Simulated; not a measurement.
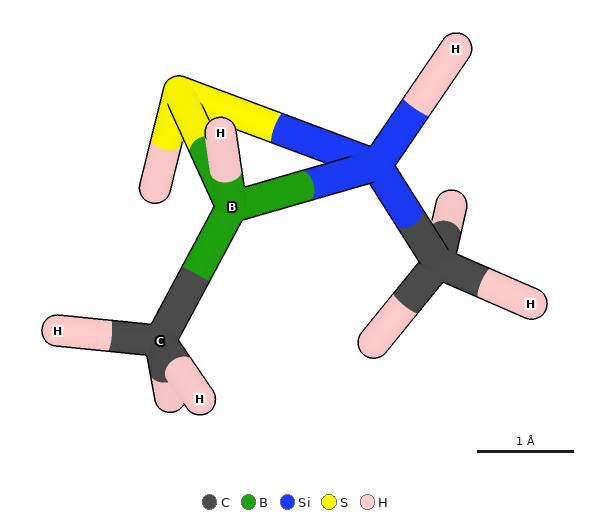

**Figure 1.** The structure as given in the input (stick view, seen at a tilt).

Molecular dynamics of C$_{2}$H$_{9}$BSSi

The run: molecular dynamics of C$_{2}$H$_{9}$BSSi. Method and program: RKS r2SCAN-d3bj/6-31G*.

The geometry comes from this level: PBE0-D4/def2-TZVP.

Input file:
```yaml
crystal:
  periodic: [false, false, false]
  atoms:
    - {symbol: C, position_ang: [-1.622090, 1.017754, 0.717642]}
    - {symbol: B, position_ang: [-0.100078, 1.298965, 0.383423]}
    - {symbol: Si, position_ang: [1.246763, -0.088320, 0.070558]}
    - {symbol: C, position_ang: [0.941264, -1.919885, -0.143779]}
    - {symbol: S, position_ang: [0.359916, 1.034400, -1.673248]}
    - {symbol: H, position_ang: [-1.758732, 1.057899, 1.803932]}
    - {symbol: H, position_ang: [-1.981232, 0.036606, 0.390934]}
    - {symbol: H, position_ang: [-2.284733, 1.774622, 0.287838]}
    - {symbol: H, position_ang: [0.389672, 2.373798, 0.607114]}
    - {symbol: H, position_ang: [2.702553, 0.211369, 0.022377]}
    - {symbol: H, position_ang: [-0.127338, -2.128465, -0.227854]}
    - {symbol: H, position_ang: [1.452551, -2.319657, -1.021502]}
    - {symbol: H, position_ang: [1.316202, -2.452510, 0.735208]}
    - {symbol: H, position_ang: [-0.547618, 0.074123, -1.923644]}
basis:
  gaussian: {orbitals: "6-31G*"}
hamiltonian: {xc: {name: r2SCAN}, dispersion: d3bj}
md: {timestep: 2 fs, n_steps: 20, ensemble: nve, temperature: 500, initial_velocities: maxwell_boltzmann, seed: 216}
```

Hardware: 4 threads of Arm Neoverse V2, 23 GiB of memory available, shared host.

Launched with:
```bash
dft run in.yaml --threads 4 --pin off --events-out ev --progress --plain --max-ram 10444MiB
```

What the program printed:
```
Warning: the engine holds no damping parameters fitted to this dispersion correction and functional, so the run takes those fitted to r2scan beside the three-body term, which d3bj leaves out (hamiltonian.dispersion, under Limitations)
Functional definition: r2SCAN
  name "r2SCAN"
  cite "Furness, Kaplan, Ning, Perdew & Sun, J. Phys. Chem. Lett. 11, 8208 (2020) doi:10.1021/acs.jpclett.0c02405"
  cite "Furness, Kaplan, Ning, Perdew & Sun, J. Phys. Chem. Lett. 11, 9248 (2020) doi:10.1021/acs.jpclett.0c03077"
  parent r2scan
  parameter k0 = 0.174
  parameter k1 = 0.065
  parameter a1 = 4.9479
  exchange = r2scan_x(k0 = k0, k1 = k1, a1 = a1)
  correlation = r2scan_c
1295 factors; their error is unknown
mean field evaluation 1: about -21596.6958 eV, gradient 6.2e1 eV
mean field evaluation 2: about -21587.6178 eV, gradient 8.0e1 eV
mean field evaluation 4: about -21606.2135 eV, gradient 4.3e0 eV
mean field evaluation 8: about -21606.2708 eV, gradient 7.3e-2 eV
mean field evaluation 16: about -21606.1733 eV, gradient 2.5e-4 eV
mean field -21606.17332401 eV, -794.0122244669 hartree, gradient 2.3e-5 eV, S^2 0.000000; 0 other end points of the search recorded, 0 dependent functions left out
the calculation of the forces begins
reference -21606.17333364 eV, -794.0122248210 hartree; 28, 28 occupied and 73, 73 virtual orbitals, 1295 factors
md step     0: t =     0.00 fs  T =   500.0 K  F+E_penalty+E_count = -21606.27800426 eV  E_kin = 0.775560 eV  conserved = -21605.50244426 eV  (29 SCF iters)
these checks for a lower state are left out or cut short: starts, cluster_reference, orbital_swaps, neighbouring_geometries, increment
1295 factors; their error is unknown
mean field -21605.85385858 eV, -794.0004843290 hartree, gradient 9.6e-6 eV, S^2 0.000000; 0 other end points of the search recorded, 0 dependent functions left out
[... from here on the field's lines of each further geometry are left out, up to the last ...]
md step     1: t =     2.00 fs  T =   352.5 K  F+E_penalty+E_count = -21605.95864857 eV  E_kin = 0.546831 eV  conserved = -21605.41181730 eV  (30 SCF iters, 3 dispersion substeps)
md step     2: t =     4.00 fs  T =   288.0 K  F+E_penalty+E_count = -21605.89771989 eV  E_kin = 0.446669 eV  conserved = -21605.45105047 eV  (30 SCF iters, 3 dispersion substeps)
md step     3: t =     6.00 fs  T =   250.3 K  F+E_penalty+E_count = -21605.83279506 eV  E_kin = 0.388197 eV  conserved = -21605.44459798 eV  (29 SCF iters, 3 dispersion substeps)
md step     4: t =     8.00 fs  T =   250.9 K  F+E_penalty+E_count = -21605.80831902 eV  E_kin = 0.389133 eV  conserved = -21605.41918606 eV  (30 SCF iters, 3 dispersion substeps)
md step     5: t =    10.00 fs  T =   324.6 K  F+E_penalty+E_count = -21605.99678951 eV  E_kin = 0.503536 eV  conserved = -21605.49325385 eV  (29 SCF iters, 3 dispersion substeps)
md step     6: t =    12.00 fs  T =   193.2 K  F+E_penalty+E_count = -21605.69620655 eV  E_kin = 0.299735 eV  conserved = -21605.39647157 eV  (30 SCF iters, 3 dispersion substeps)
md step     7: t =    14.00 fs  T =   262.9 K  F+E_penalty+E_count = -21605.87683492 eV  E_kin = 0.407847 eV  conserved = -21605.46898779 eV  (31 SCF iters, 3 dispersion substeps)
md step     8: t =    16.00 fs  T =   259.6 K  F+E_penalty+E_count = -21605.86160416 eV  E_kin = 0.402633 eV  conserved = -21605.45897129 eV  (30 SCF iters, 3 dispersion substeps)
md step     9: t =    18.00 fs  T =   178.3 K  F+E_penalty+E_count = -21605.68208133 eV  E_kin = 0.276635 eV  conserved = -21605.40544639 eV  (29 SCF iters, 3 dispersion substeps)
md step    10: t =    20.00 fs  T =   291.6 K  F+E_penalty+E_count = -21605.92604140 eV  E_kin = 0.452298 eV  conserved = -21605.47374346 eV  (30 SCF iters, 3 dispersion substeps)
md step    11: t =    22.00 fs  T =   306.3 K  F+E_penalty+E_count = -21605.89586354 eV  E_kin = 0.475041 eV  conserved = -21605.42082266 eV  (30 SCF iters, 3 dispersion substeps)
md step    12: t =    24.00 fs  T =   365.2 K  F+E_penalty+E_count = -21606.03818327 eV  E_kin = 0.566430 eV  conserved = -21605.47175287 eV  (29 SCF iters, 3 dispersion substeps)
md step    13: t =    26.00 fs  T =   290.8 K  F+E_penalty+E_count = -21605.90091275 eV  E_kin = 0.451060 eV  conserved = -21605.44985299 eV  (29 SCF iters, 3 dispersion substeps)
md step    14: t =    28.00 fs  T =   212.0 K  F+E_penalty+E_count = -21605.73572940 eV  E_kin = 0.328779 eV  conserved = -21605.40695067 eV  (30 SCF iters, 3 dispersion substeps)
md step    15: t =    30.00 fs  T =   331.0 K  F+E_penalty+E_count = -21606.00150237 eV  E_kin = 0.513466 eV  conserved = -21605.48803644 eV  (30 SCF iters, 3 dispersion substeps)
md step    16: t =    32.00 fs  T =   239.1 K  F+E_penalty+E_count = -21605.79452826 eV  E_kin = 0.370799 eV  conserved = -21605.42372892 eV  (29 SCF iters, 3 dispersion substeps)
md step    17: t =    34.00 fs  T =   209.3 K  F+E_penalty+E_count = -21605.77526814 eV  E_kin = 0.324597 eV  conserved = -21605.45067125 eV  (32 SCF iters, 3 dispersion substeps)
md step    18: t =    36.00 fs  T =   210.5 K  F+E_penalty+E_count = -21605.78485570 eV  E_kin = 0.326440 eV  conserved = -21605.45841554 eV  (29 SCF iters, 3 dispersion substeps)
md step    19: t =    38.00 fs  T =   158.0 K  F+E_penalty+E_count = -21605.66858270 eV  E_kin = 0.245150 eV  conserved = -21605.42343276 eV  (32 SCF iters, 3 dispersion substeps)
the calculation of the forces begins
reference -21605.68282838 eV, -793.9941990851 hartree; 28, 28 occupied and 73, 73 virtual orbitals, 1295 factors
1295 factors; their error is unknown
mean field evaluation 192: about -21605.7798 eV, gradient 5.4e-2 eV
mean field -21605.68281885 eV, -793.9941987350 hartree, gradient 1.4e-5 eV, S^2 0.000000; 1 other end points of the search recorded, 0 dependent functions left out
the calculation of the forces begins
reference -21605.68282838 eV, -793.9941990851 hartree; 28, 28 occupied and 73, 73 virtual orbitals, 1295 factors
md step    20: t =    40.00 fs  T =   202.0 K  F+E_penalty+E_count = -21605.79073670 eV  E_kin = 0.313403 eV  conserved = -21605.47733365 eV  (32 SCF iters, 3 dispersion substeps)
```

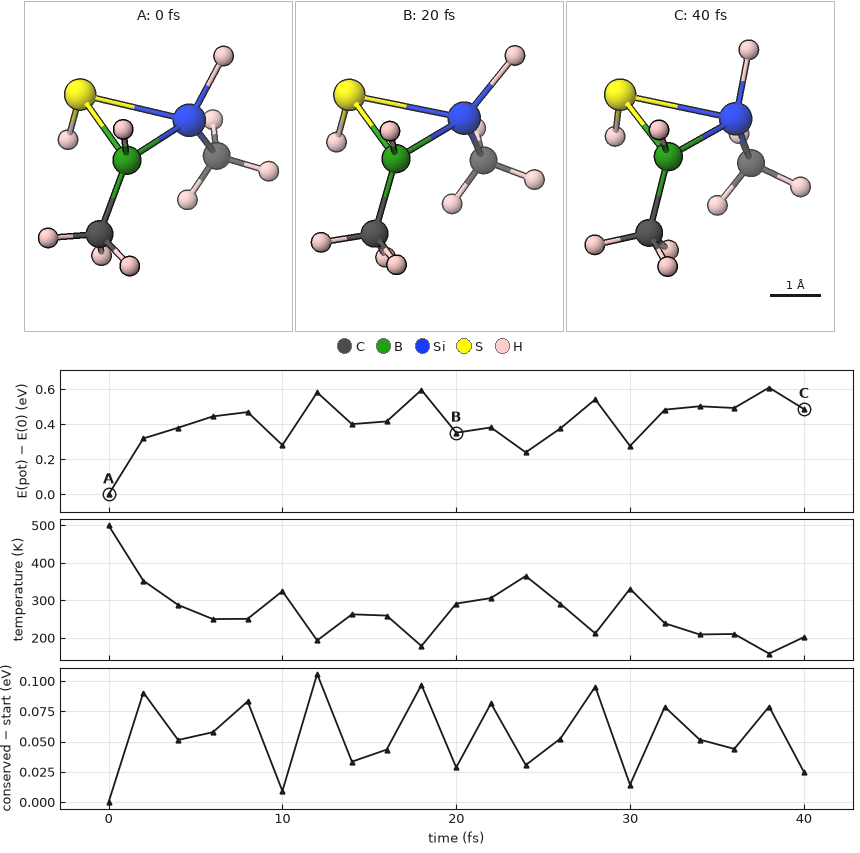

**Figure 2.** Frames of the molecular dynamics (ball-and-stick, seen at a tilt) above the curves, on which the letters mark them. The trajectory kept here has 21 frames over 40 fs. The temperature starts at 500 K, ranges from 158 to 500 K and averages 256 K over the second half. The potential energy ends 0.487 eV above its first value. The conserved quantity stays within 0.11 eV. After an unweighted best fit of the last frame on the first, the root-mean-square displacement is 0.30 Å, and H7 has moved furthest (0.55 Å).

```
Total energy: -21605.79074622 eV, -793.9981649928 hartree
Atom 0 at    -1.520037     0.812434     0.686497 Å, force    -0.801831    -0.177071    -0.203212 eV/Å
Atom 1 at    -0.048281     1.315247     0.314484 Å, force    -0.822924     0.344516    -0.081371 eV/Å
Atom 2 at     1.323141    -0.060890     0.151134 Å, force    -1.350287    -0.233849    -0.524433 eV/Å
Atom 3 at     0.729898    -1.828675    -0.123599 Å, force    -0.288693     0.132533     0.681218 eV/Å
Atom 4 at     0.343395     1.063101    -1.697012 Å, force    -0.095928    -0.504116     0.330996 eV/Å
Atom 5 at    -1.821991     1.069734     1.710791 Å, force     0.460892    -0.298120     0.284706 eV/Å
Atom 6 at    -1.604533    -0.297820     0.551728 Å, force    -0.317203     0.762224     0.205795 eV/Å
Atom 7 at    -2.355925     1.300644     0.122528 Å, force     0.726641    -0.340138    -0.181317 eV/Å
Atom 8 at     0.310743     2.428549     0.511983 Å, force     0.116754     0.346324     0.143307 eV/Å
Atom 9 at     2.597295     0.202767    -0.399190 Å, force     1.817662     0.045588    -0.085542 eV/Å
Atom 10 at    -0.355162    -1.833654    -0.183129 Å, force    -0.456796     0.272930     0.091836 eV/Å
Atom 11 at     1.036519    -2.245992    -1.069862 Å, force     0.686904    -0.513116    -0.198343 eV/Å
Atom 12 at     0.929311    -2.460514     0.758690 Å, force     0.380323    -0.144082    -0.459233 eV/Å
Atom 13 at    -0.430476    -0.027943    -1.948354 Å, force    -0.055513     0.306377    -0.004407 eV/Å
Dipole moment:     0.025325    -0.545323     0.024678 e Å
```

Trajectory as extended XYZ (Å, eV, eV/Å), 7 of the 21 frames kept, from step=0 to step=20:
```
14
Properties=species:S:1:pos:R:3:forces:R:3 step=0 time_fs=0.0 energy=-21606.27800 temperature=500.0
C    -1.6221    1.0178    0.7176    0.0185   0.0081  -0.0301
B    -0.1001    1.2990    0.3834    0.0313   0.1062   0.0866
Si    1.2468   -0.0883    0.0706    0.1722   0.0850   0.2520
C     0.9413   -1.9199   -0.1438    0.0090   0.0035  -0.0518
S     0.3599    1.0344   -1.6732    0.0825   0.1293  -0.2197
H    -1.7587    1.0579    1.8039   -0.0055   0.0009   0.1324
H    -1.9812    0.0366    0.3909   -0.0717  -0.1467  -0.0392
H    -2.2847    1.7746    0.2878   -0.0932   0.1012  -0.0547
H     0.3897    2.3738    0.6071    0.0066   0.0601   0.0431
H     2.7026    0.2114    0.0224    0.0681   0.0092  -0.0233
H    -0.1273   -2.1285   -0.2279   -0.1424  -0.0657  -0.0041
H     1.4526   -2.3197   -1.0215    0.0568  -0.0964  -0.1150
H     1.3162   -2.4525    0.7352    0.0307  -0.0859   0.0959
H    -0.5476    0.0741   -1.9236   -0.1630  -0.1089  -0.0721
14
Properties=species:S:1:pos:R:3:forces:R:3 step=3 time_fs=6.0 energy=-21605.83279 temperature=250.3
C    -1.6214    0.9926    0.7090   -0.0618  -0.7884  -1.0290
B    -0.0817    1.3073    0.3732   -0.5736   0.4289  -0.1052
Si    1.2741   -0.0896    0.0763    1.4688   0.4815   0.7632
C     0.8935   -1.9039   -0.1410    1.5213  -0.9692   1.2449
S     0.3483    1.0420   -1.6774    0.0581  -0.2425  -0.3083
H    -1.6421    1.0152    1.8023   -0.6004   0.5312   0.1469
H    -1.9630   -0.0523    0.4632    0.2699   0.6670  -0.0198
H    -2.3215    1.7030    0.1661    0.6028  -0.5612   1.0795
H     0.2140    2.4744    0.5343    0.3730  -0.3645   0.1637
H     2.8674    0.0948    0.2523   -1.6059  -0.0485  -0.5143
H    -0.1744   -2.0433   -0.2154   -0.4421  -0.4107  -0.0972
H     1.4453   -2.3284   -0.9809   -0.3090   0.0837  -0.5620
H     1.3356   -2.5445    0.7133   -0.9543   1.1320  -0.7520
H    -0.6276    0.1222   -1.9093    0.2533   0.0607  -0.0104
14
Properties=species:S:1:pos:R:3:forces:R:3 step=7 time_fs=14.0 energy=-21605.87683 temperature=262.9
C    -1.5981    0.9299    0.6882    0.5123   0.8780   1.3505
B    -0.0839    1.3317    0.3550   -0.3093  -0.5507  -0.1238
Si    1.3186   -0.0839    0.0954   -2.3053   0.1988   0.3196
C     0.8568   -1.8983   -0.1316   -1.6130  -0.0186  -1.4737
S     0.3360    1.0500   -1.6873    0.4289  -0.0915  -0.1220
H    -1.7319    1.1537    1.7790    0.2117  -0.5392  -0.4017
H    -1.8897   -0.0907    0.5058   -0.2341  -0.6486  -0.0849
H    -2.3335    1.6068    0.2733   -0.2719   0.2384  -0.7243
H     0.1861    2.4740    0.5282    0.4500   0.2788   0.2156
H     2.7301   -0.0309    0.3446    1.2428   0.3470  -0.3517
H    -0.2753   -2.0614   -0.2264    1.3411   0.4267   0.1613
H     1.2839   -2.2941   -1.0971   -0.0804   0.0572   1.0548
H     1.1543   -2.4687    0.7382    0.4446  -0.4254   0.1870
H    -0.6561    0.1576   -1.9061    0.1825  -0.1509  -0.0067
14
Properties=species:S:1:pos:R:3:forces:R:3 step=10 time_fs=20.0 energy=-21605.92604 temperature=291.6
C    -1.5732    0.8943    0.6931   -0.8689   0.4866  -0.0051
B    -0.0954    1.3417    0.3374    0.7068   0.0125   0.1061
Si    1.3267   -0.0769    0.1152    0.5852   0.1035   0.2236
C     0.8127   -1.8904   -0.1395   -0.1339   0.4811   0.1683
S     0.3322    1.0551   -1.6963    0.3971  -0.0560   0.1807
H    -1.7852    1.1359    1.7390    0.2808  -0.3072   0.4027
H    -1.8584   -0.1622    0.5242    0.1781   0.2928   0.0129
H    -2.3403    1.5353    0.2074    0.3275  -0.2899  -0.3187
H     0.3165    2.4668    0.5925   -0.2238  -0.4462  -0.1224
H     2.9507    0.0012    0.2613   -1.7754   0.0776  -0.5154
H    -0.2706   -2.0006   -0.2046   -0.2761   0.2343   0.0383
H     1.2101   -2.3183   -1.0545    0.4143  -0.2758  -0.1029
H     1.1095   -2.4642    0.7425    0.2852  -0.2146  -0.0610
H    -0.6188    0.1197   -1.9105    0.1030  -0.0986  -0.0071
14
Properties=species:S:1:pos:R:3:forces:R:3 step=13 time_fs=26.0 energy=-21605.90091 temperature=290.8
C    -1.5658    0.8745    0.7045   -0.3661  -0.2866  -1.0590
B    -0.0884    1.3452    0.3224    0.4213  -1.0523   0.1095
Si    1.3365   -0.0691    0.1373   -2.7177  -0.4250  -0.3589
C     0.7662   -1.8709   -0.1474    1.7232  -0.7300   1.5258
S     0.3326    1.0595   -1.7033    0.2840  -0.1307   0.5046
H    -1.7557    1.0248    1.7712   -0.2748   0.4210  -0.0299
H    -1.7793   -0.2081    0.5380    0.2936   0.4083  -0.0437
H    -2.2893    1.4059    0.0225    0.2485  -0.1478   1.0261
H     0.4000    2.3794    0.6305   -0.1194   0.5661  -0.0738
H     2.7266    0.0703    0.0127    1.9324   0.2557  -0.2616
H    -0.3177   -1.8851   -0.1709   -0.3009  -0.3090  -0.0644
H     1.2288   -2.3904   -0.9950   -0.3060   0.2980  -0.3440
H     1.1478   -2.5273    0.7317   -0.8554   1.0739  -0.9440
H    -0.5439    0.0501   -1.9163    0.0374   0.0586   0.0130
14
Properties=species:S:1:pos:R:3:forces:R:3 step=17 time_fs=34.0 energy=-21605.77527 temperature=209.3
C    -1.5506    0.8382    0.6960    1.1643   0.6658   0.8750
B    -0.0593    1.3190    0.3119   -0.3591   0.8009   0.3523
Si    1.3220   -0.0642    0.1569    1.6471   0.1070  -1.6979
C     0.7461   -1.8479   -0.1342   -1.1037   0.0459  -1.1117
S     0.3377    1.0629   -1.7041    0.2307  -0.0814   0.6464
H    -1.8142    1.0430    1.7561    0.2535  -0.1091  -0.4117
H    -1.6018   -0.2142    0.5308   -0.4913  -1.1148  -0.0225
H    -2.2876    1.3086    0.0833   -0.7292   0.5273  -0.5844
H     0.3985    2.4099    0.6043   -0.2733  -0.2289  -0.2351
H     2.8340    0.2222   -0.3813   -1.4985  -0.4793   0.9582
H    -0.3993   -1.8467   -0.1595    1.3758   0.0180  -0.0920
H     1.1250   -2.3482   -1.0707   -0.2627   0.4812   0.8718
H     0.9949   -2.4501    0.7210    0.3322  -0.5838   0.5335
H    -0.4398   -0.0113   -1.9236   -0.2857  -0.0486  -0.0822
14
Properties=species:S:1:pos:R:3:forces:R:3 step=20 time_fs=40.0 energy=-21605.79074 temperature=202.0
C    -1.5200    0.8124    0.6865   -0.8018  -0.1771  -0.2032
B    -0.0483    1.3152    0.3145   -0.8229   0.3445  -0.0814
Si    1.3231   -0.0609    0.1511   -1.3503  -0.2338  -0.5244
C     0.7299   -1.8287   -0.1236   -0.2887   0.1325   0.6812
S     0.3434    1.0631   -1.6970   -0.0959  -0.5041   0.3310
H    -1.8220    1.0697    1.7108    0.4609  -0.2981   0.2847
H    -1.6045   -0.2978    0.5517   -0.3172   0.7622   0.2058
H    -2.3559    1.3006    0.1225    0.7266  -0.3401  -0.1813
H     0.3107    2.4285    0.5120    0.1168   0.3463   0.1433
H     2.5973    0.2028   -0.3992    1.8177   0.0456  -0.0855
H    -0.3552   -1.8337   -0.1831   -0.4568   0.2729   0.0918
H     1.0365   -2.2460   -1.0699    0.6869  -0.5131  -0.1983
H     0.9293   -2.4605    0.7587    0.3803  -0.1441  -0.4592
H    -0.4305   -0.0279   -1.9484   -0.0555   0.3064  -0.0044
```

Summary:

| quantity | value |
| --- | --- |
| outcome | finished |
| mean temperature over the second half | 256 K |
| trajectory | 20 steps, 40 fs |
| ensemble | nve |
| temperature in the input | 500 K |
| time step | 2 fs |
| potential energy (last step) | −21605.7907 eV |
| mean-field energy (last step) | −21605.6828 eV |
| dispersion energy (last step) | −0.1079 eV |
| SCF solution under orbital rotations (last step) | stable |
| largest force (length of the vector) (last step) | 1.820 eV/Å |
| dipole moment (last step) | 2.62 D |
| wall time | 50 s (CPU time 3.2 min) |
| peak memory | 0.18 GiB |

Remarks:

The program warns: the dispersion correction has no parameters fitted for this combination and takes those fitted for r2SCAN with other terms. So short a trajectory is not equilibrated.
